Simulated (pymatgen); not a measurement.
# Sr₂RuO₄: X-ray and neutron lines compared

Sr₂RuO₄, tetragonal, space group I4/mmm (No. 139), a = 3.871 Å and c = 12.702 Å. Both patterns were computed from this one structure by kinematic theory, for Cu Kα radiation (1.5418 Å) and neutrons of 2.0775 Å (nuclear scattering alone). The axis Q = 4π sin θ/λ doesn’t depend on the wavelength, so lines of the same planes stand at the same place.

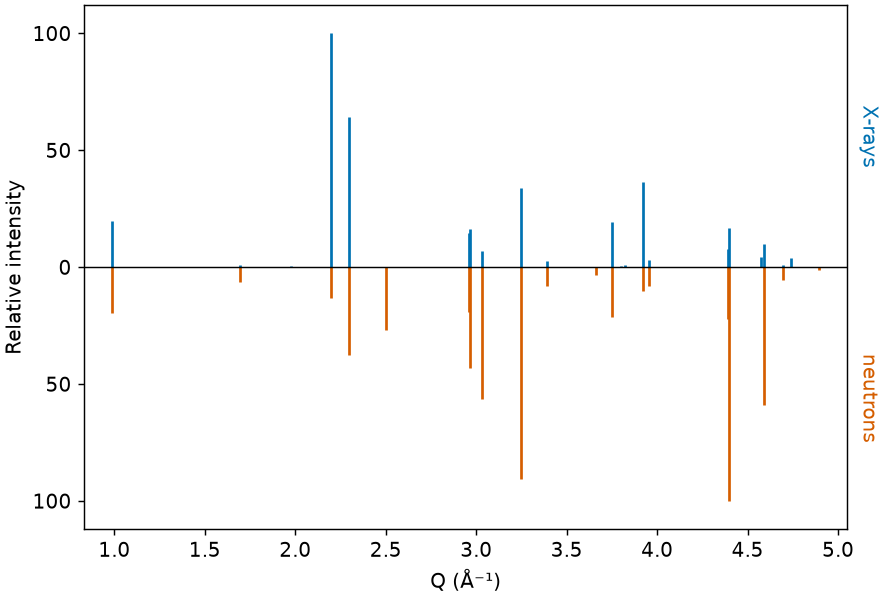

In the range that both cover, (103) (d = 2.857 Å) is the strongest line with X-rays and (206) (d = 1.429 Å) with neutrons. (206) goes from 17 % with X-rays to 100 % with neutrons. (103) goes from 100 % with X-rays to 13 % with neutrons. X-rays scatter from electrons, so Ru with 44 of them outweighs O with 8, and the atoms' scattering falls off towards high Q. Neutrons scatter from nuclei, without such a fall-off, and with scattering lengths that have nothing to do with the number of electrons: 7.0 fm for Ru, 7.0 fm for Sr and 5.8 fm for O. Both patterns are scaled to their strongest line in the range shown; lines under about 1 % are missing.

Measured cost of the runs behind these results (pymatgen, Sr2RuO4), all on 1 thread of Arm Neoverse V2, shared host:

| run | wall time |
| --- | --- |
| X-ray powder pattern | 1.3 s |
| neutron powder pattern | 1.3 s |
